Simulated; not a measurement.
# Monolayer LaBr: bands and energy distribution curves

A single sheet of LaBr, cut from the crystal (space group R3̄m), with relaxed atoms (a = 3.933 Å in the plane). On the left, the states along lines of the zone; on the right, cuts at fixed wave vector, each scaled to its own maximum. Calculated with the LDA+U functional (a plane-wave cutoff of 420 eV and 12 × 12 × 1 k-points). Zero is the Fermi level.

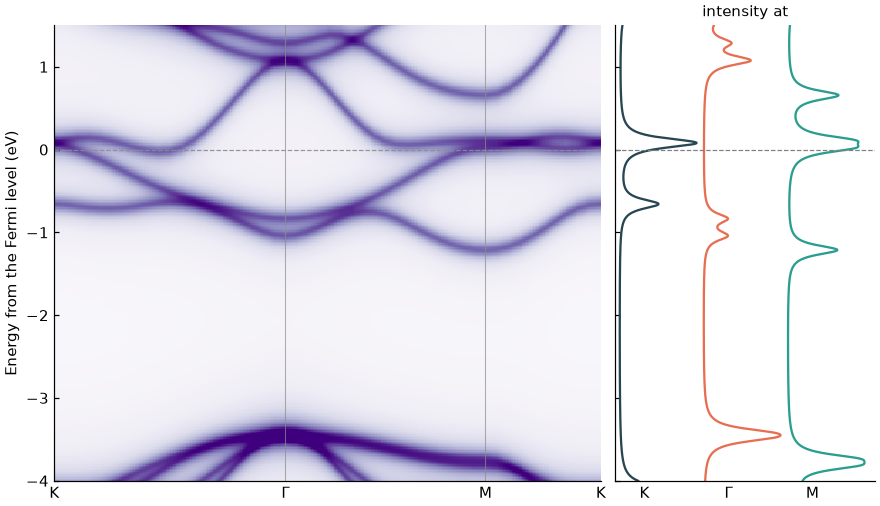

Bands cross the Fermi level on this path, so the sheet is a metal in this calculation. Read downwards, the filled peaks at Γ begin at −0.83, −1.04 and −3.45 eV.

For this picture levels are drawn 140 meV wide (full width at half height), and joined by number between the computed points, so a crossing can look like a narrow gap; dark means much weight. No photoemission matrix elements are included. Photoemission itself sees only the part below zero. Whether LaBr takes this crystal structure at room conditions isn't tested here. Spin–orbit coupling is left out.

Run time: 24 s on 2 threads of Arm Neoverse V1, shared host (SCF, states at listed k-points, fields at the nuclei and DOS, LDA+U, LaBr, 4 atoms, k-mesh 12×12×1, cutoff 420 eV).
